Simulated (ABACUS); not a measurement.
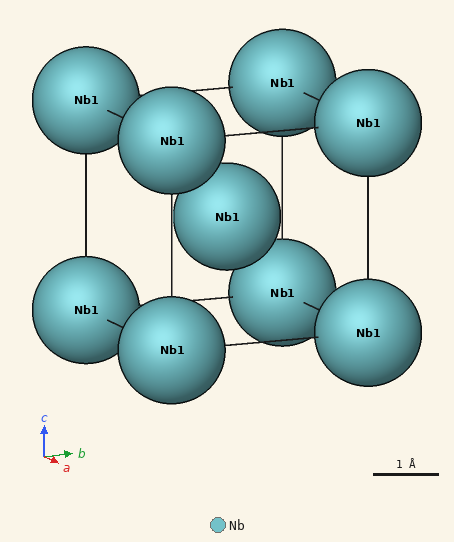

**Figure 1.** The structure (spheres-only view of the cell 2 times as large as that of the calculation, set on its symmetry axes, seen slightly off an axis; atoms are numbered from 1 in the order of the input).

# Run report: Nb, band-structure run

The run: band-structure run of Nb (Im-3m, 1 atom in the cell). Method and program: Kohn-Sham DFT of a periodic cell, PBEsol, PseudoDojo NC SR 0.4.1 PBE standard, no spin polarisation (ABACUS 3.10.1).

The structure derives from an entry of the Crystallography Open Database. It belongs to a series of runs on one base structure; here: bands on the converged density.

**Input**
```
INPUT_PARAMETERS
suffix              Nb
calculation         nscf
basis_type          pw
pseudo_dir          ./
symmetry            -1
dft_functional      pbesol
ecutwfc             82.0
pseudo_rcut         10
nspin               1
nbands              17
ks_solver           dav
smearing_method     fd
smearing_sigma      0.00367493
scf_thr             1e-08
scf_nmax            100
mixing_type         broyden
mixing_beta         0.7
init_chg            file
pw_diag_thr         1e-07
out_band            1
kpar                4
```

**File STRU**
```
ATOMIC_SPECIES
Nb 92.9064 Nb.upf

LATTICE_CONSTANT
1.8897261246

LATTICE_VECTORS
1.6639500000 1.6639500000 1.6639500000
-1.6639500000 1.6639500000 1.6639500000
-1.6639500000 -1.6639500000 1.6639500000

ATOMIC_POSITIONS
Direct

Nb
0.0
1
0.0000000000 0.0000000000 0.0000000000 1 1 1
```

**File KPT**
```
K_POINTS
8
Line
0.00000000 0.00000000 0.00000000 10 // G
-0.50000000 -0.50000000 -0.50000000 10 // H
0.00000000 0.00000000 -0.50000000 10 // N
0.00000000 0.00000000 0.00000000 10 // G
-0.25000000 0.25000000 -0.25000000 10 // P
-0.50000000 -0.50000000 -0.50000000 1 // H
-0.25000000 0.25000000 -0.25000000 10 // P
0.00000000 0.00000000 -0.50000000 1 // N
```

Launched with:
```bash
OMP_NUM_THREADS=1 mpirun -np 4 abacus > log
```

**Output**
```
ABACUS v3.10.1

               Atomic-orbital Based Ab-initio Computation at UStc

 ------------------------------------------------------------------------------------

 READING GENERAL INFORMATION
                           global_out_dir = OUT.Nb/
                           global_in_card = INPUT
                               pseudo_dir = ./
                              orbital_dir =
                                    DSIZE = 4
                                    GSIZE = 1

 READING UNITCELL INFORMATION
                                    ntype = 1
                  lattice constant (Bohr) = 1.88973
              lattice constant (Angstrom) = 1

 READING ATOM TYPE 1
                               atom label = Nb
                      L=0, number of zeta = 1
                      L=1, number of zeta = 1
                      L=2, number of zeta = 1
             number of atom for this type = 1

                        TOTAL ATOM NUMBER = 1
DIRECT COORDINATES
    atom                   x                   y                   z     mag                  vx                  vy                  vz
taud_Nb1            0.0000000000        0.0000000000        0.0000000000  0.0000        0.0000000000        0.0000000000        0.0000000000

                          Volume (Bohr^3) = 124.359
                             Volume (A^3) = 18.4281

 Lattice vectors: (Cartesian coordinate: in unit of a_0)
             +1.66395            +1.66395            +1.66395
             -1.66395            +1.66395            +1.66395
             -1.66395            -1.66395            +1.66395
 Reciprocal vectors: (Cartesian coordinate: in unit of 2 pi/a_0)
             +0.30049                  -0            +0.30049
             -0.30049            +0.30049                  -0
                   +0            -0.30049            +0.30049
 The esolver type has been set to : ksdft_pw

                PAO radial cut off (Bohr) = 10

 Read in pseudopotential file is Nb.upf
                     pseudopotential type = NC
          exchange-correlation functional = PBE
                 nonlocal core correction = 1
                        valence electrons = 13
                                     lmax = 2
                           number of zeta = 4
                     number of projectors = 6
                           L of projector = 0
                           L of projector = 0
                           L of projector = 1
                           L of projector = 1
                           L of projector = 2
                           L of projector = 2
 XC functional updated to : pbesol
          exchange-correlation functional = PBESOL
     initial pseudo atomic orbital number = 10

 SETUP THE ELECTRONS NUMBER
            electron number of element Nb = 13
      total electron number of element Nb = 13
            AUTOSET number of electrons:  = 13
                           occupied bands = 7
                                   NBANDS = 17
                                   NLOCAL = 9

%%%%%%%%%%%%%%%%%%%%%%%%%%%%%%%%%%%%%%%%%%%%%%%%%%%%%%%%%%%%%%%%%%%%%%%%%%%%%%%%%%%%%%%%%%%%%%%%%%%%%%%%%%
 Warning: the number of valence electrons in pseudopotential > 5 for Nb: [Kr] 4d4 5s1
 Pseudopotentials with additional electrons can yield (more) accurate outcomes, but may be less efficient.
 If you're confident that your chosen pseudopotential is appropriate, you can safely ignore this warning.
%%%%%%%%%%%%%%%%%%%%%%%%%%%%%%%%%%%%%%%%%%%%%%%%%%%%%%%%%%%%%%%%%%%%%%%%%%%%%%%%%%%%%%%%%%%%%%%%%%%%%%%%%%

 SETUP THE PLANE WAVE BASIS
 energy cutoff for charge/potential (unit:Ry) = 328
            fft grid for charge/potential = [ 32, 32, 32 ]
                        fft grid division = [ 1, 1, 1 ]
        big fft grid for charge/potential = [ 32, 32, 32 ]
                                     nbxx = 32768
                                     nrxx = 32768

 SETUP PLANE WAVES FOR CHARGE/POTENTIAL
                    number of plane waves = 12527
                         number of sticks = 731

 PARALLEL PW FOR CHARGE/POTENTIAL
     PROC   COLUMNS(POT)             PW
        1            731          12527
 --------------- sum -------------------
        1            731          12527
                            number of |g| = 153
                                  max |g| = 29.6165
                                  min |g| = 0

----------- Double Check Mixing Parameters Begin ------------
mixing_type: broyden
mixing_beta: 0.7
mixing_gg0: 1
mixing_gg0_min: 0.1
mixing_ndim: 8
----------- Double Check Mixing Parameters End ------------

 SETUP K-POINTS
                                    nspin = 1
                                   nkstot = 62
K-POINTS DIRECT COORDINATES
 KPOINTS    DIRECT_X    DIRECT_Y    DIRECT_Z  WEIGHT
       1  0.00000000  0.00000000  0.00000000  1.0000
       2 -0.05000000 -0.05000000 -0.05000000  1.0000
       3 -0.10000000 -0.10000000 -0.10000000  1.0000
       4 -0.15000000 -0.15000000 -0.15000000  1.0000
       5 -0.20000000 -0.20000000 -0.20000000  1.0000
       6 -0.25000000 -0.25000000 -0.25000000  1.0000
       7 -0.30000000 -0.30000000 -0.30000000  1.0000
       8 -0.35000000 -0.35000000 -0.35000000  1.0000
       9 -0.40000000 -0.40000000 -0.40000000  1.0000
      10 -0.45000000 -0.45000000 -0.45000000  1.0000
      11 -0.50000000 -0.50000000 -0.50000000  1.0000
      12 -0.45000000 -0.45000000 -0.50000000  1.0000
      13 -0.40000000 -0.40000000 -0.50000000  1.0000
      14 -0.35000000 -0.35000000 -0.50000000  1.0000
      15 -0.30000000 -0.30000000 -0.50000000  1.0000
      16 -0.25000000 -0.25000000 -0.50000000  1.0000
      17 -0.20000000 -0.20000000 -0.50000000  1.0000
      18 -0.15000000 -0.15000000 -0.50000000  1.0000
      19 -0.10000000 -0.10000000 -0.50000000  1.0000
      20 -0.05000000 -0.05000000 -0.50000000  1.0000
      21  0.00000000  0.00000000 -0.50000000  1.0000
      22  0.00000000  0.00000000 -0.45000000  1.0000
      23  0.00000000  0.00000000 -0.40000000  1.0000
      24  0.00000000  0.00000000 -0.35000000  1.0000
      25  0.00000000  0.00000000 -0.30000000  1.0000
      26  0.00000000  0.00000000 -0.25000000  1.0000
      27  0.00000000  0.00000000 -0.20000000  1.0000
      28  0.00000000  0.00000000 -0.15000000  1.0000
      29  0.00000000  0.00000000 -0.10000000  1.0000
      30  0.00000000  0.00000000 -0.05000000  1.0000
[... 32 further k points ...]

           k-point number in this process = 16
       minimum distributed K point number = 15

[... K-POINTS CARTESIAN COORDINATES: 16 rows ...]

[... K-POINTS DIRECT COORDINATES: 16 rows ...]

 SETUP PLANE WAVES FOR WAVE FUNCTIONS
     energy cutoff for wavefunc (unit:Ry) = 82
              fft grid for wave functions = [ 32, 32, 32 ]
                    number of plane waves = 2123
                         number of sticks = 221

 PARALLEL PW FOR WAVE FUNCTIONS
     PROC   COLUMNS(POT)             PW
        1            221           2123
 --------------- sum -------------------
        1            221           2123

 SETUP NONLOCAL PSEUDOPOTENTIALS IN PLANE WAVE BASIS
 Nb non-local projectors:
 projector 1 L=0
 projector 2 L=0
 projector 3 L=1
 projector 4 L=1
 projector 5 L=2
 projector 6 L=2
      TOTAL NUMBER OF NONLOCAL PROJECTORS = 18

 Init Non-Local PseudoPotential table :
 Init Non-Local-Pseudopotential done.

                                     npwx = 1572

 Make real space PAO into reciprocal space.
       max mesh points in Pseudopotential = 1001
     dq(describe PAO in reciprocal space) = 0.01
                                    max q = 1091

 number of pseudo atomic orbitals for Nb is 4
WARNING: norm of atomic wavefunction # 3 of atomic type Nb is 0.999884, renormalized
WARNING: norm of atomic wavefunction # 4 of atomic type Nb is 0.999302, renormalized

 -------------------------------------------
 NONSELF-CONSISTENT
 -------------------------------------------
                                 init_chg = file
 try to read charge from file
 Read in the charge density: OUT.Nb//Nb-CHARGE-DENSITY.restart

 PW ALGORITHM --------------- ION=   1  ELEC=   1--------------------------------
 k(1/62) Iter steps (avg)=15 threshold=1e-07
 k(2/62) Iter steps (avg)=19 threshold=1e-07
 k(3/62) Iter steps (avg)=15 threshold=1e-07
 k(4/62) Iter steps (avg)=17 threshold=1e-07
 k(5/62) Iter steps (avg)=15 threshold=1e-07
 k(6/62) Iter steps (avg)=15 threshold=1e-07
 k(7/62) Iter steps (avg)=20 threshold=1e-07
 k(8/62) Iter steps (avg)=14 threshold=1e-07
 k(9/62) Iter steps (avg)=15 threshold=1e-07
 k(10/62) Iter steps (avg)=22 threshold=1e-07
 k(11/62) Iter steps (avg)=15 threshold=1e-07
 k(12/62) Iter steps (avg)=29 threshold=1e-07
 k(13/62) Iter steps (avg)=22 threshold=1e-07
 k(14/62) Iter steps (avg)=19 threshold=1e-07
 k(15/62) Iter steps (avg)=19 threshold=1e-07
 k(16/62) Iter steps (avg)=16 threshold=1e-07
[... levels at 16 k points of this process ...]

 Density error is 0.00000000000
                          Error Threshold = 1.00000000000e-07
----------------------------------------------------------
     Energy           Rydberg                 eV
----------------------------------------------------------
 E_KohnSham     -124.4208956192      -1692.8331306843
 E_KS(sigma->0) -124.4201862060      -1692.8234786225
 E_Harris       -124.4208956192      -1692.8331306843
 E_band         -5.3234596241        -72.4293839604
 E_one_elec     -15.8454983131       -215.5890647075
 E_Hartree      15.1006037119        205.4542537212
 E_xc           -25.8771424470       -352.0765852366
 E_Ewald        -97.7974397446       -1330.6024303378
 E_entropy(-TS) -0.0014188264        -0.0193041236
 E_descf        0.0000000000         0.0000000000
 E_exx          0.0000000000         0.0000000000
 E_Fermi        1.3061717082         17.7713777979
----------------------------------------------------------

 charge density convergence is achieved
 final etot is -1692.8331307 eV
 EFERMI = 17.771377798 eV

 STATE ENERGY(eV) AND OCCUPATIONS    NSPIN == 1
 1/16 kpoint (Cartesian) = 0.0000 0.0000 0.0000 (1553 pws)
       1       -36.8314      0.0322581
       2       -12.2282      0.0322581
       3       -12.2282      0.0322581
       4       -12.2282      0.0322581
       5        11.5114      0.0322581
       6        17.7569      0.0184402
       7        17.7569      0.0184401
       8        17.7569      0.0184401
       9        20.5916    1.02943e-26
      10        20.5916    1.02943e-26
      11        31.6035        0.00000
      12        31.6035        0.00000
      13        31.6035        0.00000
      14        42.1411        0.00000
      15        42.1411        0.00000
      16        44.8905        0.00000
      17        44.8905        0.00000

 2/16 kpoint (Cartesian) = 0.0000 0.0000 -0.030049 (1533 pws)
       1       -36.8205      0.0322581
       2       -12.2751      0.0322581
       3       -12.2488      0.0322581
       4       -12.2488      0.0322581
       5        11.7134      0.0322581
       6        17.7358      0.0216392
       7        17.7358      0.0216392
       8        17.8482     0.00571466
       9        20.2910    4.20089e-24
      10        20.6941    1.32374e-27
      11        31.8840        0.00000
      12        31.9507        0.00000
      13        31.9507        0.00000
      14        39.9776        0.00000
      15        42.4775        0.00000
      16        44.6767        0.00000
      17        44.6767        0.00000

 3/16 kpoint (Cartesian) = 0.0000 0.0000 -0.060098 (1537 pws)
       1       -36.7892      0.0322581
       2       -12.4030      0.0322581
       3       -12.3091      0.0322581
       4       -12.3091      0.0322581
       5        12.2875      0.0322581
       6        17.7064      0.0253492
       7        17.7064      0.0253492
       8        18.1188    3.09667e-05
       9        19.5091    2.59963e-17
      10        20.9786    4.47845e-30
      11        32.5952        0.00000
      12        32.9344        0.00000
      13        32.9344        0.00000
      14        36.9621        0.00000
      15        43.4893        0.00000
      16        43.8474        0.00000
      17        43.8474        0.00000

 4/16 kpoint (Cartesian) = 0.0000 0.0000 -0.090147 (1549 pws)
       1       -36.7415      0.0322581
       2       -12.5787      0.0322581
       3       -12.4040      0.0322581
       4       -12.4040      0.0322581
       5        13.1384      0.0322581
       6        17.7475      0.0199092
       7        17.7475      0.0199092
       8        18.4791    2.29833e-08
       9        18.5591    4.63961e-09
      10        21.3667    1.90463e-33
      11        33.4935        0.00000
      12        34.3439        0.00000
      13        34.3657        0.00000
      14        34.3657        0.00000
      15        42.3087        0.00000
      16        42.3087        0.00000
      17        45.1639        0.00000

 5/16 kpoint (Cartesian) = 0.0000 0.0000 -0.12020 (1545 pws)
       1       -36.6835      0.0322581
       2       -12.7621      0.0322581
       3       -12.5248      0.0322581
       4       -12.5248      0.0322581
       5        14.0974      0.0322581
       6        17.3913      0.0322420
       7        17.9403     0.00106308
       8        17.9403     0.00106308
       9        19.1515    3.32181e-14
      10        21.7253    1.46352e-36
      11        32.5480        0.00000
      12        34.4082        0.00000
      13        35.6877        0.00000
      14        35.6877        0.00000
      15        40.8228        0.00000
      16        40.8228        0.00000
      17        46.3920        0.00000

 6/16 kpoint (Cartesian) = 0.0000 0.0000 -0.15024 (1541 pws)
       1       -36.6217      0.0322581
       2       -12.9186      0.0322581
       3       -12.6603      0.0322581
       4       -12.6603      0.0322581
       5        14.8957      0.0322581
       6        16.3643      0.0322581
       7        18.3438    3.43782e-07
       8        18.3438    3.43782e-07
       9        19.8669    2.02916e-20
      10        21.9932    6.88736e-39
      11        31.8983        0.00000
      12        35.2663        0.00000
      13        35.3392        0.00000
      14        35.3392        0.00000
      15        41.1938        0.00000
      16        41.1938        0.00000
      17        44.7465        0.00000

[... levels at 10 further k points ...]

 --------------------------------------------
 !FINAL_ETOT_IS -1692.833130684322 eV
 --------------------------------------------

 Output bands in file: OUT.Nb/BANDS_1.dat
```

**Standard output**
```
ABACUS v3.10.1

               Atomic-orbital Based Ab-initio Computation at UStc

 dft_functional readin is: pbesol
 dft_functional in pseudopot file is: PBE
 Please make sure this is what you need

%%%%%%%%%%%%%%%%%%%%%%%%%%%%%%%%%%%%%%%%%%%%%%%%%%%%%%%%%%%%%%%%%%%%%%%%%%%%%%%%%%%%%%%%%%%%%%%%%%%%%%%%%
 Warning: the number of valence electrons in pseudopotential > 5 for Nb: [Kr] 4d4 5s1
 Pseudopotentials with additional electrons can yield (more) accurate outcomes, but may be less efficient.
 If you're confident that your chosen pseudopotential is appropriate, you can safely ignore this warning.
%%%%%%%%%%%%%%%%%%%%%%%%%%%%%%%%%%%%%%%%%%%%%%%%%%%%%%%%%%%%%%%%%%%%%%%%%%%%%%%%%%%%%%%%%%%%%%%%%%%%%%%%%

 UNIFORM GRID DIM        : 32 * 32 * 32
 UNIFORM GRID DIM(BIG)   : 32 * 32 * 32
 ---------------------------------------------------------
 ---------------------------------------------------------
 SPIN    KPOINTS         PROCESSORS  THREADS
 1       62              4           4
 ---------------------------------------------------------
 Use plane wave basis
 ---------------------------------------------------------
 ELEMENT NATOM       XC
 Nb      1
 ---------------------------------------------------------
 Initial plane wave basis and FFT box
 ---------------------------------------------------------
 -------------------------------------------
 NONSELF-CONSISTENT :
 -------------------------------------------
 START CHARGE      : file
 ITER       ETOT/eV          EDIFF/eV         DRHO     TIME/s
 DA1     -1.69283313e+03   0.00000000e+00   0.0000e+00   1.01
```

**Summary**

```json
{"quantity": "outcome", "value": "converged"}
{"quantity": "space group (tolerance 0.01 Å)", "value": "Im-3m (229)"}
{"quantity": "electrons treated", "value": "13"}
{"quantity": "Fermi energy of the self-consistent step", "value": "17.396 eV"}
{"quantity": "hardware", "value": "4 threads of Intel Xeon @ 2.90GHz (Ice Lake), 16 GiB of memory available, shared host"}
{"quantity": "wall time", "value": "1.3 s (CPU time 5 s)"}
{"quantity": "peak memory", "value": "0.36 GiB"}
```
